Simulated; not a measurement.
# C_Si-V_C (Si site 2) axial in SiC (P6_3mc), charge 0

Aim: the structure, spin and electronic states of C_Si-V_C (Si site 2) axial in SiC (P6_3mc) with charge 0. The model is a cell of 96 host atoms with 1 site emptied and 1 C put on a site of the host.

Main program and level: unnamed code; plane-wave PAW DFT, PBE; relaxation and single points of a defect supercell.

### Step 1. The structure

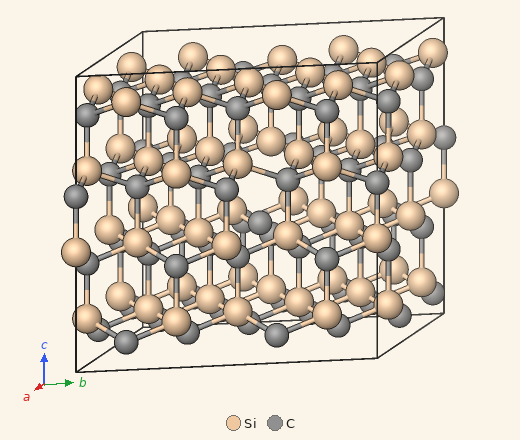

The starting structure, seen slightly off an axis (silicon light orange, carbon grey). Some periodic images of atoms are drawn too.

The cell holds 95 atoms: 47 Si and 48 C. Cell: a = 10.718 Å, b = 10.718 Å, c = 10.129 Å, α = 90.0°, β = 90.0°, γ = 120.0°. It derives from SiC (space group P6_3mc). Nearest the centre at fractional (0.667, 0.500, 0.844): C80 at 0.95 Å, Si82 at 2.38 Å, Si59 at 2.38 Å, Si84 at 2.38 Å, C88 at 2.39 Å, C65 at 2.39 Å, C90 at 2.39 Å, Si9 at 3.24 Å.

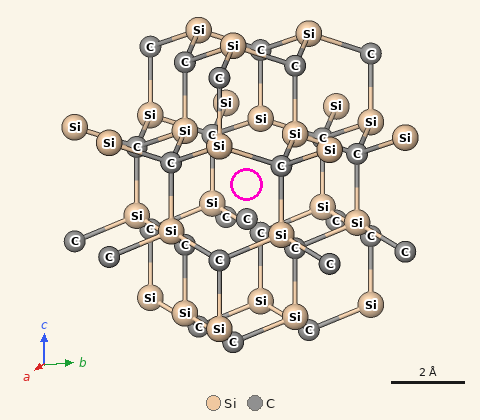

The atoms within 5 Å of the centre. A ring marks the centre wherever it is empty.

Screening for the image-charge correction: ε∞ = (7.02, 7.02, 7.32), ε0 = (10.34, 10.34, 11.03), from a response run on this crystal (DFPT, PBE) at that run's own cell.

The cell's shortest repeat is 10.1 Å.

Spin is on, and the cell's moment is fixed at 2 μB.

### Step 2. Relaxation, PBE

Each atom starts 0.05 Å or so off its site in a random direction: a symmetric start keeps its symmetry, and would miss off-centre moves and Jahn–Teller distortions. Forces are taken at the zone centre alone. The moment is locked at 2 μB to get this spin state; other moments, where tried, are runs of their own.

q0_M2.relax_smeared/input.yaml

```yaml
crystal:
  lattice:
    - [4.6411886, 2.67959149, 0.0]
    - [-4.6411886, 2.67959149, 0.0]
    - [0.0, 0.0, 10.12929976]
  atoms:
    - { symbol: Si, position: [0.0, 0.0, 0.49984705] }
    - { symbol: Si, position: [0.33333333, 0.66666667, 0.49984705] }
    - { symbol: Si, position: [0.66666667, 0.33333333, 0.49984705] }
    - { symbol: Si, position: [0.0, 0.66666667, 0.24990202] }
    - { symbol: Si, position: [0.33333333, 0.33333333, 0.24990202] }
    - { symbol: Si, position: [0.66666667, 0.0, 0.24990202] }
    - { symbol: Si, position: [0.0, 0.33333333, 0.74990194] }
    - { symbol: Si, position: [0.33333333, 0.0, 0.74990194] }
    - { symbol: Si, position: [0.66666667, 0.66666667, 0.74990194] }
    - { symbol: Si, position: [0.0, 0.0, 0.99984698] }
    - { symbol: Si, position: [0.33333333, 0.66666667, 0.99984698] }
    - { symbol: Si, position: [0.66666667, 0.33333333, 0.99984698] }
    - { symbol: C, position: [0.0, 0.0, 0.18730022] }
    - { symbol: C, position: [0.33333333, 0.66666667, 0.18730022] }
    - { symbol: C, position: [0.66666667, 0.33333333, 0.18730022] }
    - { symbol: C, position: [0.0, 0.0, 0.68730009] }
    - { symbol: C, position: [0.33333333, 0.66666667, 0.68730009] }
    - { symbol: C, position: [0.66666667, 0.33333333, 0.68730009] }
    - { symbol: C, position: [0.0, 0.66666667, 0.43794092] }
    - { symbol: C, position: [0.33333333, 0.33333333, 0.43794092] }
    - { symbol: C, position: [0.66666667, 0.0, 0.43794092] }
    - { symbol: C, position: [0.0, 0.33333333, 0.93794079] }
    - { symbol: C, position: [0.33333333, 0.0, 0.93794079] }
    - { symbol: C, position: [0.66666667, 0.66666667, 0.93794079] }
  supercell: [2, 2, 1]
  defects: [{ substitution: { at: 79, symbol: C } }, { vacancy: 94 }]
basis:
  ecutwfc: 420
  xc_grid: 2
hamiltonian:
  xc: pbe
kpoints:
  mp_grid: { grid: [1, 1, 1] }
magnetization:
  spin_polarized: true
  initial_magnetization: 2
  spin_locking: { lock_magnetization: hard }
scf:
  occupations: { method: fermi_dirac, width: 0.01 }
  max_iter: 60
output:
  forces: true
  charged_corrections:
    epsilon: [7.02, 7.02, 7.32]
    static_epsilon: [10.34, 10.34, 11.03]
    defect_position: [0.666667, 0.5, 0.843921]
relax:
  f_tol: 0.01
  max_steps: 80
  random_displacement: { amplitude: 0.05, seed: 7098 }
checkpoint:
  write: "../q0_M2.relax_smeared.run"
  compress: false
  write_wavefunctions: true
  write_every: 100000
```

Launch:

```console
$ dft run input.yaml --threads 4 --pin off --max-ram 9420MiB --backend cpu --events-out ev --progress --plain --runs-dir out
```

Numbers of over 12 decimals in the logs are rounded to 6 here.

Log:

```text
[... repeated set-up lines and file paths are left out, and long positions are rounded to six places ...]
Engine: dft, aarch64-unknown-linux-gnu
Pseudopotentials: kind: paw
Pseudopotential: Si, paw, valence charge 4, recommended cutoff 420 eV (normal), Si.paw
Pseudopotential: C, paw, valence charge 4, recommended cutoff 420 eV (normal), C.paw
Functional definition: PBE
  parameter kappa = 0.804
  parameter beta = 0.066725
  exchange = pbe_x(kappa = kappa, mu = beta*pi^2/3)
  correlation = pbe_c(beta = beta)
Crystal: 95 atoms, lattice volume = 1007.783 Å³
Basis set: ecut = 420 eV, 19671 PW (Γ), exchange–correlation on 144×144×144 points (8 copies of the dense FFT grid, shifted against one another)
Bands: 286, of which v1, the nominal top of the filled ones, is band 190 counted from 1 (189 counted from 0)
Symmetry: 1 space group operations
k-points: 1
Non-local potential: Si, projectors of the file, l = 0: 2, l = 1: 2, l = 2: 2
Non-local potential: C, projectors of the file, l = 0: 2, l = 1: 2, l = 2: 1
PAW form: soft (Blöchl's): semilocal exchange-correlation on the pseudo side does not see the compensation charge
PAW one-centre angular grid: Si, 110 points (default); XC on 64 Gauss nodes
PAW one-centre angular grid: C, 110 points (default); XC on 64 Gauss nodes
Initial density: superposition of atomic densities (chi_scale 0.1, normalization cell)
Starting moments: Σ|m| = 2 μB on 95 of 95 sites
Initial wavefunctions: pseudopotential atomic-orbital guess
Functional: x = pbe(κ = 0.804, μ = 0.219515), c = pbe(β = 0.066725)
SCF iter   1: F=—  HF=-42017.254132 eV  |F-HF|=—  |Δ(HF+E_count)|=         —  Δρ=7.47e-2 (↑7.36e-2 ↓7.47e-2)  dr2=2.80e2  dr2_m=1.42e-1  M=2.000 μB ∫|m|=2.001 μB  β_m=0.30  ethr=3.10e-3  ⟨swp⟩=6.0  Hψ=2608  notcnv=0  defer=45
preconditioner: auto → Resta (q_TF=auto, 2.319 Å⁻¹)  ε∞=4.3  [insulator: Δε(μ)=0.024 eV  Ē_g=12.591 eV  σ=0.010 eV  W_gap=0.54  n_scr=210 (ndim 8)  ℏωp=22.8 eV  f_vac=0.000  D(μ)=35.52/eV (n_scr^D=278)  ε∞_Penn≈4.3]
spin=Collinear: Resta preconditioning applied to the charge; magnetization (m = ρ↑ − ρ↓) channel mixes plain (no charge-response kernel on spin).
SCF iter   2: F=—  HF=-41958.047805 eV  |F-HF|=—  |Δ(HF+E_count)|=    5.92e1  Δρ=4.09e-2 (↑4.05e-2 ↓4.09e-2)  dr2=8.06e1  dr2_m=1.26e-1  M=2.000 μB ∫|m|=2.012 μB  β_m=0.47  ethr=3.10e-3  ⟨swp⟩=3.0  Hψ=1064  notcnv=0  defer=176
SCF iter   3: F=—  HF=-41935.792195 eV  |F-HF|=—  |Δ(HF+E_count)|=    2.23e1  Δρ=1.15e-2 (↑1.15e-2 ↓1.15e-2)  dr2=3.45e0  dr2_m=1.60e-2  M=2.000 μB ∫|m|=2.087 μB  β_m=0.65  ethr=3.10e-3  ⟨swp⟩=3.0  Hψ=929  notcnv=0  defer=176
SCF iter   4: F=—  HF=-41935.466775 eV  |F-HF|=—  |Δ(HF+E_count)|=   3.25e-1  Δρ=3.76e-3 (↑3.76e-3 ↓3.33e-3)  dr2=5.66e-1  dr2_m=4.02e-3  M=2.000 μB ∫|m|=2.117 μB  β_m=0.65  ethr=9.07e-4  ⟨swp⟩=2.0  Hψ=676  notcnv=0  defer=176
SCF iter   5: F=—  HF=-41935.463382 eV  |F-HF|=—  |Δ(HF+E_count)|=   3.39e-3  Δρ=9.18e-4 (↑8.56e-4 ↓9.18e-4)  dr2=3.86e-2  dr2_m=6.36e-4  M=2.000 μB ∫|m|=2.135 μB  β_m=0.70  ethr=1.49e-4  ⟨swp⟩=2.5  Hψ=731  notcnv=0  defer=176
SCF iter   6: F=—  HF=-41935.471033 eV  |F-HF|=—  |Δ(HF+E_count)|=   7.65e-3  Δρ=4.51e-4 (↑4.51e-4 ↓3.71e-4)  dr2=6.03e-3  dr2_m=1.24e-4  M=2.000 μB ∫|m|=2.140 μB  β_m=0.77  ethr=1.02e-5  ⟨swp⟩=3.0  Hψ=778  notcnv=0  defer=176
SCF iter   7: F=—  HF=-41935.474230 eV  |F-HF|=—  |Δ(HF+E_count)|=   3.20e-3  Δρ=1.33e-4 (↑1.32e-4 ↓1.33e-4)  dr2=6.48e-4  dr2_m=1.10e-5  M=2.000 μB ∫|m|=2.146 μB  β_m=0.81  ethr=1.59e-6  ⟨swp⟩=2.0  Hψ=737  notcnv=0  defer=176
SCF iter   8: F=—  HF=-41935.475617 eV  |F-HF|=—  |Δ(HF+E_count)|=   1.39e-3  Δρ=3.82e-5 (↑3.82e-5 ↓3.18e-5)  dr2=5.30e-5  dr2_m=1.53e-6  M=2.000 μB ∫|m|=2.148 μB  β_m=0.83  ethr=1.71e-7  ⟨swp⟩=2.0  Hψ=952  notcnv=0  defer=176
SCF iter   9: F=—  HF=-41935.475629 eV  |F-HF|=—  |Δ(HF+E_count)|=   1.12e-5  Δρ=1.26e-5 (↑1.26e-5 ↓9.49e-6)  dr2=5.14e-6  dr2_m=3.09e-7  M=2.000 μB ∫|m|=2.147 μB  β_m=0.89  ethr=1.39e-8  ⟨swp⟩=2.0  Hψ=714  notcnv=0  defer=176
SCF iter  10: F=—  HF=-41935.475631 eV  |F-HF|=—  |Δ(HF+E_count)|=   2.14e-6  Δρ=4.12e-6 (↑4.12e-6 ↓3.37e-6)  dr2=6.38e-7  dr2_m=3.84e-8  M=2.000 μB ∫|m|=2.147 μB  β_m=0.85  ethr=6.58e-10  ⟨swp⟩=3.5  Hψ=1342  notcnv=0
SCF iter  11: F=-41935.475631 eV  HF=-41935.475631 eV  |F-HF|=7.54e-9  |Δ(HF+E_count)|=   7.91e-8  Δρ=1.23e-6 (↑1.16e-6 ↓1.23e-6)  dr2=4.65e-8  dr2_m=5.61e-9  M=2.000 μB ∫|m|=2.147 μB  ethr=1.68e-10  ⟨swp⟩=3.0  Hψ=1196  notcnv=0
SCF 1 converged in 11 iterations: F = -41935.475631 eV  dr2 = 4.65e-8
  greatest PAW one-centre occupation: 0.692 electrons in one spin orbital (limit 2), on the C atom at site 79 (counted from 0), in its partial waves of l = 0
relax step   1: F+E_penalty+E_count = -41935.47563089 eV  Δ(F+E_penalty+E_count) = +0.000e0 eV  max|allowed force component| = 2.966e0 eV/Å  Δτ_max = 0.0000 Å  (11 SCF iters, dr2 threshold 2.50e-6 eV, accepted)
[... the SCF cycles and remarks between the steps are left out from here to the last step ...]
relax step   2: F+E_penalty+E_count = -41938.43051915 eV  Δ(F+E_penalty+E_count) = -2.955e0 eV  max|allowed force component| = 2.504e0 eV/Å  Δτ_max = 0.1949 Å  (7 SCF iters, dr2 threshold 1.00e-4 eV, accepted)
relax step   3: F+E_penalty+E_count = -41940.31784862 eV  Δ(F+E_penalty+E_count) = -1.887e0 eV  max|allowed force component| = 8.953e-1 eV/Å  Δτ_max = 0.1950 Å  (7 SCF iters, dr2 threshold 1.00e-4 eV, accepted)
relax step   4: F+E_penalty+E_count = -41940.40564612 eV  Δ(F+E_penalty+E_count) = -8.780e-2 eV  max|allowed force component| = 3.836e-1 eV/Å  Δτ_max = 0.1316 Å  (6 SCF iters, dr2 threshold 1.00e-4 eV, accepted)
relax step   5: F+E_penalty+E_count = -41940.45148277 eV  Δ(F+E_penalty+E_count) = -4.584e-2 eV  max|allowed force component| = 1.382e-1 eV/Å  Δτ_max = 0.0504 Å  (6 SCF iters, dr2 threshold 1.88e-5 eV, accepted)
relax step   6: F+E_penalty+E_count = -41940.45318852 eV  Δ(F+E_penalty+E_count) = -1.706e-3 eV  max|allowed force component| = 3.234e-2 eV/Å  Δτ_max = 0.0067 Å  (6 SCF iters, dr2 threshold 2.48e-6 eV, accepted)
relax step   7: F+E_penalty+E_count = -41940.45335845 eV  Δ(F+E_penalty+E_count) = -1.699e-4 eV  max|allowed force component| = 4.480e-3 eV/Å  Δτ_max = 0.0023 Å  (6 SCF iters, accepted)
relax step   8: F+E_penalty+E_count = -41940.45337147 eV  Δ(F+E_penalty+E_count) = -1.302e-5 eV  max|allowed force component| = 2.256e-2 eV/Å  Δτ_max = 0.0195 Å  (7 SCF iters, accepted)
relax step   9: F+E_penalty+E_count = -41940.45341135 eV  Δ(F+E_penalty+E_count) = -3.988e-5 eV  max|allowed force component| = 1.637e-2 eV/Å  Δτ_max = 0.0020 Å  (6 SCF iters, accepted)
[...]
relax step  15: F+E_penalty+E_count = -41940.24295318 eV  Δ(F+E_penalty+E_count) = +2.112e-1 eV  max|allowed force component| = 1.533e0 eV/Å  Δτ_max = 0.1957 Å  (8 SCF iters, dr2 threshold 1.93e-6 eV, rejected (line search))
relax step  16: F+E_penalty+E_count = -41940.45439580 eV  Δ(F+E_penalty+E_count) = -2.611e-4 eV  max|allowed force component| = 3.152e-2 eV/Å  Δτ_max = 0.0026 Å  (10 SCF iters, accepted)
relax step  17: F+E_penalty+E_count = -41940.45445381 eV  Δ(F+E_penalty+E_count) = -5.801e-5 eV  max|allowed force component| = 7.067e-2 eV/Å  Δτ_max = 0.0201 Å  (7 SCF iters, dr2 threshold 5.10e-7 eV, accepted)
relax step  18: F+E_penalty+E_count = -41940.45524168 eV  Δ(F+E_penalty+E_count) = -7.879e-4 eV  max|allowed force component| = 2.866e-2 eV/Å  Δτ_max = 0.0059 Å  (5 SCF iters, dr2 threshold 2.57e-6 eV, accepted)
relax step  19: F+E_penalty+E_count = -41940.45562400 eV  Δ(F+E_penalty+E_count) = -3.823e-4 eV  max|allowed force component| = 1.962e-2 eV/Å  Δτ_max = 0.0116 Å  (7 SCF iters, dr2 threshold 1.35e-7 eV, accepted)
relax step  20: F+E_penalty+E_count = -41940.45588820 eV  Δ(F+E_penalty+E_count) = -2.642e-4 eV  max|allowed force component| = 3.149e-2 eV/Å  Δτ_max = 0.0215 Å  (8 SCF iters, accepted)
relax step  21: F+E_penalty+E_count = -41940.45326515 eV  Δ(F+E_penalty+E_count) = +2.623e-3 eV  max|allowed force component| = 1.034e-1 eV/Å  Δτ_max = 0.0167 Å  (7 SCF iters, dr2 threshold 4.65e-7 eV, rejected (line search))
relax step  22: F+E_penalty+E_count = -41940.45603537 eV  Δ(F+E_penalty+E_count) = -1.472e-4 eV  max|allowed force component| = 2.166e-2 eV/Å  Δτ_max = 0.0060 Å  (7 SCF iters, accepted)
relax step  23: F+E_penalty+E_count = -41940.45614213 eV  Δ(F+E_penalty+E_count) = -1.068e-4 eV  max|allowed force component| = 1.018e-2 eV/Å  Δτ_max = 0.0048 Å  (6 SCF iters, dr2 threshold 2.22e-7 eV, accepted)
SCF iter   1: F=—  HF=-41940.455279 eV  |F-HF|=—  |Δ(HF+E_count)|=         —  Δρ=1.63e-4 (↑1.63e-4 ↓1.16e-4)  dr2=6.86e-4  dr2_m=3.59e-5  M=2.000 μB ∫|m|=2.212 μB  β_m=0.30  ethr=1.73e-6  ⟨swp⟩=5.5  Hψ=1462  notcnv=0  defer=176
SCF iter   2: F=—  HF=-41940.455210 eV  |F-HF|=—  |Δ(HF+E_count)|=   6.85e-5  Δρ=1.20e-4 (↑1.20e-4 ↓8.08e-5)  dr2=3.27e-4  dr2_m=2.18e-5  M=2.000 μB ∫|m|=2.212 μB  β_m=0.65  ethr=1.81e-7  ⟨swp⟩=1.0  Hψ=658  notcnv=0  defer=176
SCF iter   3: F=—  HF=-41940.455176 eV  |F-HF|=—  |Δ(HF+E_count)|=   3.42e-5  Δρ=2.67e-5 (↑2.67e-5 ↓1.25e-5)  dr2=1.15e-5  dr2_m=1.49e-6  M=2.000 μB ∫|m|=2.212 μB  β_m=0.70  ethr=8.60e-8  ⟨swp⟩=2.0  Hψ=753  notcnv=0  defer=176
SCF iter   4: F=—  HF=-41940.456182 eV  |F-HF|=—  |Δ(HF+E_count)|=   1.01e-3  Δρ=7.86e-6 (↑7.86e-6 ↓4.44e-6)  dr2=8.99e-7  dr2_m=1.58e-7  M=2.000 μB ∫|m|=2.212 μB  β_m=0.84  ethr=3.02e-9  ⟨swp⟩=2.5  Hψ=762  notcnv=0  defer=176
iter 5 did not close the SCF: its close was put off for a magnetic moment that had not settled (scf_convergence_deferred on its scf_iter line)
SCF iter   5: F=-41940.456183 eV  HF=-41940.456183 eV  |F-HF|=1.06e-9  |Δ(HF+E_count)|=   5.55e-7  Δρ=1.41e-6 (↑1.41e-6 ↓1.06e-6)  dr2=4.35e-8  dr2_m=5.83e-9  M=2.000 μB ∫|m|=2.212 μB  β_m=0.88  ethr=2.63e-11  ⟨swp⟩=4.5  Hψ=1802  notcnv=0
SCF iter   6: F=-41940.456183 eV  HF=-41940.456183 eV  |F-HF|=4.07e-10  |Δ(HF+E_count)|=   2.26e-8  Δρ=3.86e-7 (↑3.75e-7 ↓3.86e-7)  dr2=4.46e-9  dr2_m=4.54e-10  M=2.000 μB ∫|m|=2.212 μB  ethr=1.15e-11  ⟨swp⟩=1.5  Hψ=1471  notcnv=0
SCF 24 converged in 6 iterations: F = -41940.456183 eV  dr2 = 4.46e-9
relax step  24: F+E_penalty+E_count = -41940.45618275 eV  Δ(F+E_penalty+E_count) = -4.061e-5 eV  max|allowed force component| = 7.114e-3 eV/Å  Δτ_max = 0.0058 Å  (6 SCF iters, accepted)
NSCF: frozen V_eff on 1 k-points
the band table was solved once a step of the walk had ended and its energy, with any forces and stress, was formed, with the checks that follow a solve (2658 applications of the Hamiltonian). They found nothing against the state; [...]
SCF converged after 6 iterations
Stability checked in part: among states of this total moment the steps that led to this state did not find it unstable. No probe was made; neither looks for a lower state of another moment (fixed_total_moment; see scf.lower_state_search)
Magnetization: 2.0000 μB (191.0000 up, 189.0000 down)
Absolute magnetization: 2.2173 μB (∫|ρ↑−ρ↓|, with the PAW one-centre terms)
Spin contamination: 0.0090 ħ² per cell (⟨S²⟩ above its minimum at these occupations)
Per-site moments (μB) at R_I (Å): [(0.000501699, 0.780884), (0.000811977, 0.779949), (0.0010338, 0.780349), [... 92 left out ...]
Free energy (F): -41940.456183 eV
Harris-Foulkes:  -41940.456183 eV  (|F-HF|=4.07e-10)
Internal energy: -41940.456183 eV  (E = F + TS)
E sigma→0 (E₀):  -41940.456183 eV
Fermi energy:    10.860467 (↑ 11.105986, ↓ 10.005777) eV
--- Per-component energies (eV) ---
  E_band       = 1244.612656
  E_kinetic    = 6404.691842
  E_local      = -5258.961930  (includes V_loc(G=0)·N_el)
  E_nonlocal   = 2448.872322
  E_hartree    = 1626.633963
  E_xc         = -4983.412698
  E_vxc        = -5169.637410  (∫ρ·V_xc dr)
  E_paw        = -28861.619857  (= ΣΔE_a)
  E_vpaw       = -433.620595  (= ΣTr[D̂ρ^β])
  E_aug_tail   = 0.000587  (compensation charges beyond the density's cutoff)
  E_ewald      = -13316.660412
  E_smearing   = -0.000000  (= −TS)
  E_closure    = 0.000000  (closes the sum)
  Σ components = -41940.456183   (vs F -41940.456183, Δ=0.00e0)
--- Forces (eV/Å), atoms counted from 1 ---
  atom   1  Si    -0.00034344    -0.00003229    -0.00035732
  atom   2  Si    -0.00006377     0.00017293    -0.00037635
  [... 21 atoms left out ...]
  atom  24  C     -0.00150611     0.00012353     0.00083213
  [... 34 atoms left out ...]
  atom  59  Si    -0.00577171    -0.00351783     0.00019750
  [... 5 atoms left out ...]
  atom  65  C     -0.00145635     0.00040708    -0.00225118
  [... 14 atoms left out ...]
  atom  80  C      0.00093200    -0.00288892     0.00098703
  atom  81  Si    -0.00089443     0.00010880    -0.00073444
  atom  82  Si     0.00711438     0.00331113     0.00140880
  [... 1 atom left out ...]
  atom  84  Si    -0.00653540    -0.00209966     0.00089684
  [... 3 atoms left out ...]
  atom  88  C     -0.00052460    -0.00013734    -0.00195383
  [... 1 atom left out ...]
  atom  90  C     -0.00033954     0.00209492    -0.00201686
  [... 4 atoms left out ...]
  atom  95  C      0.00058813     0.00178687    -0.00032197
  max |Σ_I F_I| component: 8.13e-6 eV/Å
--- Band table (eV) ---
  k-point 0 ↑: bands = ["-6.3103", "-5.6719", "-4.9530", "-4.8323", [... 278 left out ...] "17.1025", "17.1538", "17.1771", "17.2048"]
  k-point 0 ↓: bands = ["-6.2305", "-5.5369", "-4.9368", "-4.8034", [... 278 left out ...] "17.1547", "17.1786", "17.2101", "17.2276"]
--- Relaxed structure (24 steps of the walk, 21 accepted, 0 SCFs on fresh bases) ---
  F+E_penalty+E_count = -41940.45618275 eV   max|allowed force component| = 7.114e-3 eV/Å
  atoms:
    - { symbol: Si, position: [-0.001627, -0.000651, 0.500774] }
    - { symbol: Si, position: [0.166644, 0.333380, 0.501159] }
    [... 21 atoms left out ...]
    - { symbol: C, position: [0.334303, 0.334464, 0.937579] }
    [... 34 atoms left out ...]
    - { symbol: Si, position: [0.677798, 0.350978, 1.003838] }
    [... 5 atoms left out ...]
    - { symbol: C, position: [0.667319, 0.355363, 0.687771] }
    [... 14 atoms left out ...]
    - { symbol: C, position: [0.666981, 0.500618, 0.701730] }
    - { symbol: Si, position: [0.827170, 0.824677, 0.750090] }
    - { symbol: Si, position: [0.497509, 0.500902, 1.005507] }
    [... 1 atom left out ...]
    - { symbol: Si, position: [0.826813, 0.649889, 1.003755] }
    [... 3 atoms left out ...]
    - { symbol: C, position: [0.521090, 0.500619, 0.688497] }
    [... 1 atom left out ...]
    - { symbol: C, position: [0.812536, 0.645836, 0.687753] }
    [... 4 atoms left out ...]
    - { symbol: C, position: [0.827872, 0.822031, 0.938511] }
```

The job ended after 9.8 min (4 threads of Arm Neoverse N1, shared host; peak memory 1.9 GiB; 38 min of CPU time).

(Continued in part 2 of 2.)

[Logs are printed without paths, hosts, clocks, repeated set-up lines and the standing remarks that a program may print on its own settings, such as how far it seeks lower states.]

[Hosts, paths, dates, database ids (printed as entryN), source tags and the programs' standing remarks are cut or masked in the printed files.]

[A defect's name tells the site on which it was built; relaxed atoms can leave that site.]

[For some hosts the program warned that the k-mesh of the response run may be too coarse for force constants and the static dielectric constant; such warnings are not shown here.]
